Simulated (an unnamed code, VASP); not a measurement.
**TlBr in two plane-wave programs**

One calculation is typed for both programs; each brings its own data sets and cutoff. How far apart do they land? The cell comes out of the VASP series on this material, whose earlier steps may have relaxed, scaled or displaced it; both programs get it as it stands.

Calculated with the unnamed code; plane waves, with VASP 6.6.1 beside it; band structure at PBE, band structure at PBE, spin-orbit coupling and single point at PBE, spin-orbit coupling.

## Step 1: The structure

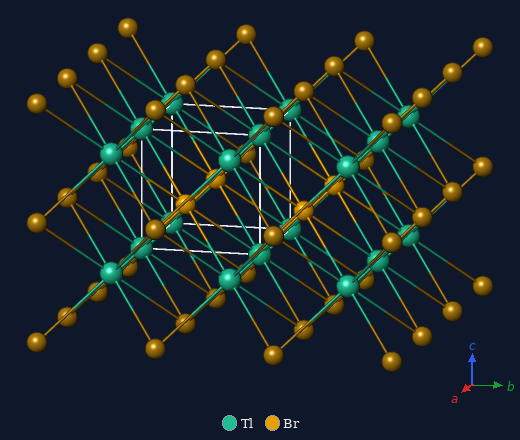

The starting structure, seen slightly off an axis (thallium teal, bromine orange). 2×2×1 cells are drawn. Some periodic images of atoms are drawn too.

## Step 2: VASP: band structure, PBE

Levels along a path test the potential and the projectors away from the mesh points.

Lines of VASP's logs that name or quote its potential files are left out.

File INCAR:

```
SYSTEM = TlBr
PREC = Accurate
ENCUT = 400
EDIFF = 1E-06
NELM = 100
ISMEAR = 0
SIGMA = 0.02
LREAL = .FALSE.
ALGO = Normal
GGA = PE
NBANDS = 22
LORBIT = 11
LWAVE = .FALSE.
LCHARG = .FALSE.
KPAR = 4
ISIF = 2
```

File POSCAR:

```
TlBr
1.0
    3.9800000000      0.0000000000      0.0000000000
    0.0000000000      3.9800000000      0.0000000000
    0.0000000000      0.0000000000      3.9800000000
Tl Br
1 1
Direct
    0.0000000000      0.0000000000      0.0000000000
    0.5000000000      0.5000000000      0.5000000000
```

File KPOINTS:

```
Automatic mesh
0
Gamma
10 10 10
0 0 0
```

File KPOINTS_OPT:

```
Line mode
24
Line-mode
Reciprocal
  0.00000000   0.00000000   0.00000000 GAMMA
  0.00000000   0.50000000   0.00000000 X

  0.00000000   0.50000000   0.00000000 X
  0.50000000   0.50000000   0.00000000 M

  0.50000000   0.50000000   0.00000000 M
  0.00000000   0.00000000   0.00000000 GAMMA

  0.00000000   0.00000000   0.00000000 GAMMA
  0.50000000   0.50000000   0.50000000 R

  0.50000000   0.50000000   0.50000000 R
  0.00000000   0.50000000   0.00000000 X

  0.50000000   0.50000000   0.00000000 M
  0.50000000   0.50000000   0.50000000 R
```

The projector-augmented-wave data sets are Tl_d and Br (PBE family, release 64).

Command:

```sh
mpirun -np 4 vasp_std
```

Numbers of over 12 decimals in the logs are rounded to 6 here.

The program printed:

```text
[banner, memory and clock lines left out]
running    4 mpi-ranks, on    1 nodes
 distrk:  each k-point on    1 cores,    4 groups
 distr:  one band on    1 cores,    1 groups

 POSCAR found type information on POSCAR TlBr
 POSCAR found :  2 types and       2 ions
 LDA part: xc-table for (Slater+PW92), standard interpolation
 POSCAR, INCAR and KPOINTS ok, starting setup
 FFT: planning ... GRIDC
 FFT: planning ... GRID_SOFT
 FFT: planning ... GRID
 WAVECAR not read
 entering main loop
       N       E                     dE             d eps       ncg     rms          rms(c)
DAV:   1     0.888085228175E+02    0.88809E+02   -0.80686E+03  2544   0.633E+02
DAV:   2    -0.231721927538E+01   -0.91126E+02   -0.87375E+02  2988   0.176E+02
DAV:   3    -0.577765775687E+01   -0.34604E+01   -0.34456E+01  3032   0.288E+01
DAV:   4    -0.579880090715E+01   -0.21143E-01   -0.21141E-01  2782   0.272E+00
DAV:   5    -0.579905869301E+01   -0.25779E-03   -0.25778E-03  3026   0.296E-01    0.279E+00
DAV:   6    -0.555696861280E+01    0.24209E+00   -0.28523E-01  2674   0.231E+00    0.163E+00
DAV:   7    -0.553228926524E+01    0.24679E-01   -0.10541E-01  2878   0.118E+00    0.859E-01
DAV:   8    -0.553299047564E+01   -0.70121E-03   -0.16353E-02  2776   0.630E-01    0.194E-01
DAV:   9    -0.553248277128E+01    0.50770E-03   -0.16467E-03  2748   0.178E-01    0.684E-02
DAV:  10    -0.553259875288E+01   -0.11598E-03   -0.25092E-04  2866   0.611E-02    0.199E-02
DAV:  11    -0.553260262858E+01   -0.38757E-05   -0.16478E-05  2946   0.220E-02    0.634E-03
DAV:  12    -0.553260294606E+01   -0.31748E-06   -0.18616E-06  2736   0.529E-03
   1 F= -.55326029E+01 E0= -.55326029E+01  d E =-.688555E-16
 Start KPOINTS_OPT (optional k-point list driver)
k-point batch [1-56\144]
       N       E                     dE             ncg
DAV:   1    -0.212361857851E+03   -0.21734E+05     2584
DAV:   2    -0.522482556724E+04   -0.50125E+04     2982
DAV:   3    -0.540272377293E+04   -0.17790E+03     3000
DAV:   4    -0.540377667784E+04   -0.10529E+01     2800
DAV:   5    -0.540378963922E+04   -0.12961E-01     3138
DAV:   6    -0.540378990166E+04   -0.26244E-03     2822
DAV:   7    -0.540378990824E+04   -0.65815E-05     3002
DAV:   8    -0.540378990849E+04   -0.25033E-06     1906
[...]
k-point batch [113-144\144]
       N       E                     dE             ncg
DAV:   1     0.149385426604E+05   -0.18781E+05     1464
DAV:   2     0.120414125065E+05   -0.28971E+04     1738
DAV:   3     0.119467723799E+05   -0.94640E+02     1786
DAV:   4     0.119462299835E+05   -0.54240E+00     1636
DAV:   5     0.119462226860E+05   -0.72975E-02     1654
DAV:   6     0.119462225265E+05   -0.15955E-03     1644
DAV:   7     0.119462225226E+05   -0.38742E-05     1516
DAV:   8     0.119462225224E+05   -0.17054E-06     1256
```

Hardware: 4 MPI ranks of AMD EPYC 7R43 (Zen 3), shared host.

Parts of OUTCAR (step 2):

```text
ion  position               nearest neighbor table
   1  0.000  0.000  0.000-   2 3.45   2 3.45   2 3.45   2 3.45   2 3.45   2 3.45   2 3.45   2 3.45

  LATTYP: Found a simple cubic cell.
 ALAT       =     3.9800000000

 Subroutine GETGRP returns: Found 48 space group operations
 (whereof 48 operations were pure point group operations)

The static configuration has the point symmetry O_h .

 Found     56 irreducible k-points:

   k-points           NKPTS =     56   k-points in BZ     NKDIM =     56   number of bands    NBANDS=     22

   dimension x,y,z NGX =    28 NGY =   28 NGZ =   28
   dimension x,y,z NGXF=    56 NGYF=   56 NGZF=   56

   ENCUT  =  400.0 eV  29.40 Ry    5.42 a.u.   6.49  6.49  6.49*2*pi/ulx,y,z

   NELECT =      20.0000    total number of electrons

 k-points in reciprocal lattice and weights: Automatic mesh
   0.00000000  0.00000000  0.00000000       0.001
   0.10000000  0.00000000  0.00000000       0.006
   0.20000000  0.00000000  0.00000000       0.006
   0.30000000  0.00000000  0.00000000       0.006
   0.40000000  0.00000000  0.00000000       0.006
   0.50000000  0.00000000  0.00000000       0.003
   0.10000000  0.10000000  0.00000000       0.012
   0.20000000  0.10000000  0.00000000       0.024
   0.30000000  0.10000000  0.00000000       0.024
[...]
0.50000000  0.50000000  0.40000000       0.006
   0.50000000  0.50000000  0.50000000       0.001

 average (electrostatic) potential at core
       1 -85.8351       2 -61.9369

 E-fermi :   2.4858

 k-point     1 :       0.0000    0.0000    0.0000
  band No.  band energies     occupation
    ...
      6      -7.5448      2.00000
      7      -2.2664      2.00000
      8       1.0796      2.00000
      9       1.0796      2.00000
     10       1.0796      2.00000
     11       9.3974      0.00000
     12       9.3974      0.00000
     13       9.6120      0.00000
     14       9.6120      0.00000
     15       9.6120      0.00000
    ...

 k-point     2 :       0.1000    0.0000    0.0000
  band No.  band energies     occupation
    ...
      6      -7.5443      2.00000
      7      -2.3545      2.00000
      8       1.1228      2.00000
      9       1.1228      2.00000
     10       1.1334      2.00000
     11       8.4655      0.00000
     12       9.4597      0.00000
     13       9.4693      0.00000
     14       9.4693      0.00000
     15      10.2651      0.00000
    ...

 k-point     3 :       0.2000    0.0000    0.0000
  band No.  band energies     occupation
    ...
      6      -7.5429      2.00000
      7      -2.5822      2.00000
      8       1.2398      2.00000
      9       1.2398      2.00000
     10       1.3147      2.00000
     11       7.1366      0.00000
     12       9.0981      0.00000
     13       9.0981      0.00000
     14       9.6415      0.00000
     15      11.2851      0.00000
    ...

  Total        0.4520993      0.4520993      0.4520993      0.0000000      0.0000000      0.0000000
  in kB       11.4893428     11.4893428     11.4893428      0.0000000      0.0000000      0.0000000
  external PRESSURE =      11.4893428 kB  Pullay stress =       0.0000000 kB

  energy-cutoff  :      400.00
  volume of cell :       63.04
      direct lattice vectors                 reciprocal lattice vectors
     3.980000000  0.000000000  0.000000000     0.251256281  0.000000000  0.000000000
     0.000000000  3.980000000  0.000000000     0.000000000  0.251256281  0.000000000
     0.000000000  0.000000000  3.980000000     0.000000000  0.000000000  0.251256281

 POSITION                                       TOTAL-FORCE (eV/Angst)
 -----------------------------------------------------------------------------------
      0.00000      0.00000      0.00000         0.000000      0.000000      0.000000
      1.99000      1.99000      1.99000         0.000000      0.000000      0.000000
 -----------------------------------------------------------------------------------
    total drift:                                0.000000      0.000000      0.000000

  FREE ENERGIE OF THE ION-ELECTRON SYSTEM (eV)
  ---------------------------------------------------
  free  energy   TOTEN  =        -5.5326029461 eV

  energy  without entropy=       -5.5326029461  energy(sigma->0) =       -5.53260295

 total charge
# of ion       s       p       d       tot
------------------------------------------
    1        1.310   0.131   9.666  11.107
    2        1.615   3.228   0.007   4.849
--------------------------------------------------
tot          2.925   3.359   9.673  15.957

[... 3 further parts left out ...]
```

The run ends at a pressure of 1.15 GPa.

## Step 3: unnamed code: band structure, PBE

The unnamed code runs on its default PAW (the set named soft_2) files.

The same cell, functional, mesh and smearing now go to the unnamed code, which takes its cutoff from its data sets.

File input.yaml:

```yaml
crystal:
  lattice:
    - [3.98, 0.0, 0.0]
    - [0.0, 3.98, 0.0]
    - [0.0, 0.0, 3.98]
  atoms:
    - { symbol: Tl, position: [0.0, 0.0, 0.0] }
    - { symbol: Br, position: [0.5, 0.5, 0.5] }
hamiltonian:
  xc: pbe
  pseudopotentials: { kind: paw }
kpoints:
  mp_grid: { grid: [10, 10, 10] }
  band_path:
    path:
      - [0.0, 0.0, 0.0]
      - [0.0, 0.08696, 0.0]
      - [0.0, 0.19565, 0.0]
      - [0.0, 0.30435, 0.0]
      - [0.0, 0.41304, 0.0]
      - [0.0, 0.5, 0.0]
      - [0.1087, 0.5, 0.0]
      - [0.21739, 0.5, 0.0]
      - [0.32609, 0.5, 0.0]
      - [0.43478, 0.5, 0.0]
      - [0.47826, 0.47826, 0.0]
      - [0.36957, 0.36957, 0.0]
      - [0.26087, 0.26087, 0.0]
      - [0.15217, 0.15217, 0.0]
      - [0.04348, 0.04348, 0.0]
      - [0.02174, 0.02174, 0.02174]
      - [0.13043, 0.13043, 0.13043]
      - [0.23913, 0.23913, 0.23913]
      - [0.34783, 0.34783, 0.34783]
      - [0.45652, 0.45652, 0.45652]
      - [0.45652, 0.5, 0.45652]
      - [0.34783, 0.5, 0.34783]
      - [0.23913, 0.5, 0.23913]
      - [0.13043, 0.5, 0.13043]
      - [0.02174, 0.5, 0.02174]
      - [0.5, 0.5, 0.06522]
      - [0.5, 0.5, 0.17391]
      - [0.5, 0.5, 0.28261]
      - [0.5, 0.5, 0.3913]
      - [0.5, 0.5, 0.5]
    npoints: 1
scf:
  occupations: { method: gaussian, width: 0.02 }
  n_extra_bands: 7
output:
  forces: true
  stress: true
  eigenvalues: true
```

Command:

```sh
dft run input.yaml --threads 2 --pin off --max-ram 4608MiB --backend cpu --events-out ev --progress --plain --runs-dir out
```

The program printed:

```text
scf.n_extra_bands = 7 over 10 filled bands (N_el = 20.0): the run solves 17 bands
Engine: dft, aarch64-unknown-linux-gnu
Pseudopotentials: kind: paw
Pseudopotential: Tl, paw, valence charge 13, recommended cutoff 420 eV (normal), Tl.paw
Pseudopotential: Br, paw, valence charge 7, recommended cutoff 420 eV (normal), Br.paw
Functional definition: PBE
  parameter kappa = 0.804
  parameter beta = 0.066725
  exchange = pbe_x(kappa = kappa, mu = beta*pi^2/3)
  correlation = pbe_c(beta = beta)
Crystal: 2 atoms, lattice volume = 63.045 Å³
Basis set: ecut = 420 eV, 1237 PW (Γ), exchange–correlation on 54×54×54 points (8 copies of the dense FFT grid, shifted against one another)
Bands: 17, of which v1, the nominal top of the filled ones, is band 10 counted from 1 (9 counted from 0)
Symmetry: 48 space group operations
Space group: Pm-3m (ITA 221), of the structure as read, at distance tolerance 4.0e-5 Å
k-points: 56 of 1000
Non-local potential: Tl, projectors of the file, l = 0: 2, l = 1: 2, l = 2: 2, l = 3: 1
Non-local potential: Br, projectors of the file, l = 0: 2, l = 1: 2, l = 2: 2
PAW form: soft (Blöchl's): semilocal exchange-correlation on the pseudo side does not see the compensation charge
PAW one-centre angular grid: Tl, 590 points (default); XC on 64 Gauss nodes
PAW one-centre angular grid: Br, 110 points (default); XC on 64 Gauss nodes
Initial density: superposition of atomic densities (neutral atoms: chi_scale 0, normalization atom), corrected by the library's trained network
Initial wavefunctions: pseudopotential atomic-orbital guess
Functional: x = pbe(κ = 0.804, μ = 0.219515), c = pbe(β = 0.066725)
SCF iter   1: F=—  HF=-14228.994315 eV  |F-HF|=—  |Δ(HF+E_count)|=         —  Δρ=7.03e-4  dr2=4.58e-4  ethr=1.77e-3  ⟨swp⟩=7.2  Hψ=5225  notcnv=0
preconditioner: auto → Resta (q_TF=auto, 2.253 Å⁻¹)  ε∞=2.8  [insulator: Δε(μ)=1.850 eV  Ē_g=15.536 eV  σ=0.020 eV  W_gap=1.00  n_scr=18 (ndim 8)  ℏωp=20.9 eV  f_vac=0.000  D(μ)=0.00/eV (n_scr^D=0)  ε∞_Penn≈2.8]
SCF iter   2: F=—  HF=-14228.994189 eV  |F-HF|=—  |Δ(HF+E_count)|=   1.26e-4  Δρ=7.54e-4  dr2=7.12e-4  ethr=2.29e-6  ⟨swp⟩=3.5  Hψ=2571  notcnv=0  defer=70
SCF iter   3: F=—  HF=-14228.994073 eV  |F-HF|=—  |Δ(HF+E_count)|=   1.16e-4  Δρ=5.06e-4  dr2=3.24e-4  ethr=2.29e-6  ⟨swp⟩=1.0  Hψ=831  notcnv=0  defer=70
SCF iter   4: F=—  HF=-14228.994017 eV  |F-HF|=—  |Δ(HF+E_count)|=   5.56e-5  Δρ=3.44e-4  dr2=1.50e-4  ethr=1.62e-6  ⟨swp⟩=1.0  Hψ=831  notcnv=0  defer=70
SCF iter   5: F=—  HF=-14228.993986 eV  |F-HF|=—  |Δ(HF+E_count)|=   3.14e-5  Δρ=2.14e-4  dr2=4.98e-5  ethr=7.50e-7  ⟨swp⟩=1.0  Hψ=831  notcnv=0  defer=70
SCF iter   6: F=—  HF=-14228.994021 eV  |F-HF|=—  |Δ(HF+E_count)|=   3.57e-5  Δρ=2.57e-4  dr2=6.65e-5  ethr=2.49e-7  ⟨swp⟩=2.0  Hψ=1391  notcnv=0  defer=70
SCF iter   7: F=—  HF=-14228.994009 eV  |F-HF|=—  |Δ(HF+E_count)|=   1.23e-5  Δρ=1.36e-4  dr2=2.17e-5  ethr=2.49e-7  ⟨swp⟩=1.5  Hψ=1091  notcnv=0  defer=70
SCF iter   8: F=—  HF=-14228.994004 eV  |F-HF|=—  |Δ(HF+E_count)|=   4.74e-6  Δρ=7.06e-5  dr2=5.83e-6  ethr=1.09e-7  ⟨swp⟩=1.0  Hψ=831  notcnv=0  defer=70
SCF iter   9: F=—  HF=-14228.994003 eV  |F-HF|=—  |Δ(HF+E_count)|=   1.32e-6  Δρ=3.15e-5  dr2=1.18e-6  ethr=2.91e-8  ⟨swp⟩=1.3  Hψ=985  notcnv=0  defer=70
SCF iter  10: F=-14228.994003 eV  HF=-14228.994003 eV  |F-HF|=5.58e-10  |Δ(HF+E_count)|=   3.15e-7  Δρ=8.42e-7  dr2=3.39e-10  ethr=5.00e-10  ⟨swp⟩=7.4  Hψ=4620  notcnv=0
SCF 1 converged in 10 iterations: F = -14228.994003 eV  dr2 = 3.39e-10
  greatest PAW one-centre occupation: 0.967 electrons in one spin orbital (limit 2), on the Tl atom at site 0 (counted from 0), in its partial waves of l = 2
NSCF: frozen V_eff on 30 k-points
SCF converged after 10 iterations
Free energy (F): -14228.994003 eV
Harris-Foulkes:  -14228.994003 eV  (|F-HF|=5.58e-10)
Internal energy: -14228.994003 eV  (E = F + TS)
E sigma→0 (E₀):  -14228.994003 eV
Fermi energy:    6.083223 eV
--- Per-component energies (eV) ---
  E_band       = -41.559205
  E_kinetic    = 464.728276
  E_local      = -1221.566195  (includes V_loc(G=0)·N_el)
  E_nonlocal   = 388.123900
  E_hartree    = 426.822278
  E_xc         = -495.611307
  E_vxc        = -245.783166  (∫ρ·V_xc dr)
  E_paw        = -12408.540359  (= ΣΔE_a)
  E_vpaw       = -280.706480  (= ΣTr[D̂ρ^β])
  E_aug_tail   = 0.000033  (compensation charges beyond the density's cutoff)
  E_ewald      = -1382.950630
  E_smearing   = -0.000000  (= −TS)
  E_closure    = -0.000000  (closes the sum)
  Σ components = -14228.994003   (vs F -14228.994003, Δ=0.00e0)
--- Forces (eV/Å), atoms counted from 1 ---
  atom   1  Tl     0.00000000     0.00000000    -0.00000000
  atom   2  Br     0.00000000    -0.00000000     0.00000000
  max |Σ_I F_I| component: 1.11e-29 eV/Å
--- Stress (GPa, compression-positive) ---
        1.227993       0.000000       0.000000
        0.000000       1.227993       0.000000
        0.000000       0.000000       1.227993
  P = ⅓ Tr σ = 1.2280 GPa (12.280 kbar)
--- Band table (eV; the first three rows and the last of 56) ---
  k-point 0: bands = [... 6 lower, 0.5103, 3.8465, 3.8465, 3.8465, 12.1625, 12.1625, 12.3811, 12.3811, ... 3 higher]
  k-point 1: bands = [... 6 lower, 0.4218, 3.8897, 3.8897, 3.9008, 11.2336, 12.2250, 12.2384, 12.2384, ... 3 higher]
  k-point 2: bands = [... 6 lower, 0.1930, 4.0067, 4.0067, 4.0834, 9.9058, 11.8672, 11.8672, 12.4074, ... 3 higher]
  k-point 55: bands = [... 6 lower, 2.4097, 3.2294, 3.2294, 3.2294, 7.2950, 7.2950, 7.2950, 17.9620, ... 3 higher]
```

Wall time 6.4 s (2 threads of Arm Neoverse N1, shared host); peak memory 0.34 GiB.

The column dr2 measures how far the density is from self-consistency, as an energy; F and HF (Harris–Foulkes) agree once it is small.

## Step 4: Comparison

Known differences besides the PAW data sets themselves: the cutoff is 420 eV in the unnamed code and 400 eV in VASP; VASP leaves aspherical gradient terms in its spheres out (LASPH is not set), the unnamed code keeps them. Total energies have different zeros and are not compared.

Compared:

| quantity | unnamed code | VASP | difference |
| --- | --- | --- | --- |
| pressure (GPa) | 1.23 | 1.15 | +0.08 |
| gap over the path points (eV) | 1.856 | 1.862 | -0.006 |

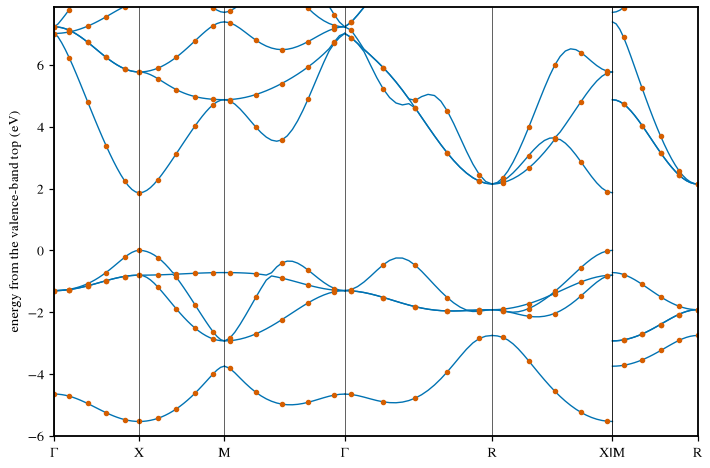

Bands from VASP (lines) and levels from the unnamed code (dots). Dots without a line are higher empty bands that the VASP plot leaves out.

Levels at points of the path, from each program's valence-band top (eV; 4 filled, then empty):

```csv
k (reciprocal lattice),unnamed code,VASP
0.000 0.000 0.000,-4.64 -1.31 -1.31 -1.31 7.01 7.01 7.23,-4.65 -1.30 -1.30 -1.30 7.01 7.01 7.23
0.000 0.087 0.000,-4.71 -1.28 -1.28 -1.27 6.24 7.05 7.12,-4.72 -1.27 -1.27 -1.26 6.24 7.06 7.12
0.000 0.196 0.000,-4.95 -1.16 -1.16 -1.08 4.81 6.73 6.73,-4.95 -1.15 -1.15 -1.08 4.81 6.74 6.74
0.000 0.304 0.000,-5.25 -0.99 -0.99 -0.72 3.39 6.24 6.24,-5.25 -0.98 -0.98 -0.72 3.39 6.25 6.25
0.000 0.413 0.000,-5.47 -0.85 -0.85 -0.23 2.25 5.87 5.87,-5.47 -0.84 -0.84 -0.23 2.25 5.87 5.87
0.000 0.500 0.000,-5.54 -0.81 -0.81 0.00 1.86 5.76 5.76,-5.54 -0.80 -0.80 0.00 1.86 5.77 5.77
0.109 0.500 0.000,-5.43 -1.19 -0.80 -0.23 2.28 5.55 5.89,-5.43 -1.19 -0.79 -0.23 2.28 5.55 5.89
0.217 0.500 0.000,-5.13 -1.90 -0.87 -0.78 3.12 5.19 6.24,-5.13 -1.89 -0.87 -0.77 3.13 5.20 6.25
0.326 0.500 0.000,-4.63 -2.52 -1.75 -0.75 4.01 4.97 6.77,-4.63 -2.51 -1.75 -0.74 4.01 4.97 6.77
0.435 0.500 0.000,-3.98 -2.87 -2.65 -0.73 4.71 4.88 7.27,-3.99 -2.87 -2.64 -0.72 4.72 4.88 7.27
```

Among the levels compared (up to four filled and three empty ones at each point), filled levels agree within 8 meV and empty ones within 8 meV. The unnamed code's pressure holds a Pulay correction of 0.02 GPa; VASP's holds none.

(Part 1 of 2 ends here.)

[Lines on the potential files, build, host, timing and source positions are cut from VASP's logs without a mark.]

[Logs are printed without paths, hosts, clocks, repeated set-up lines and the standing remarks that a program may print on its own settings, such as how far it seeks lower states.]

[Hosts, paths, dates, database ids (printed as entryN), source tags and the programs' standing remarks are cut or masked in the printed files.]
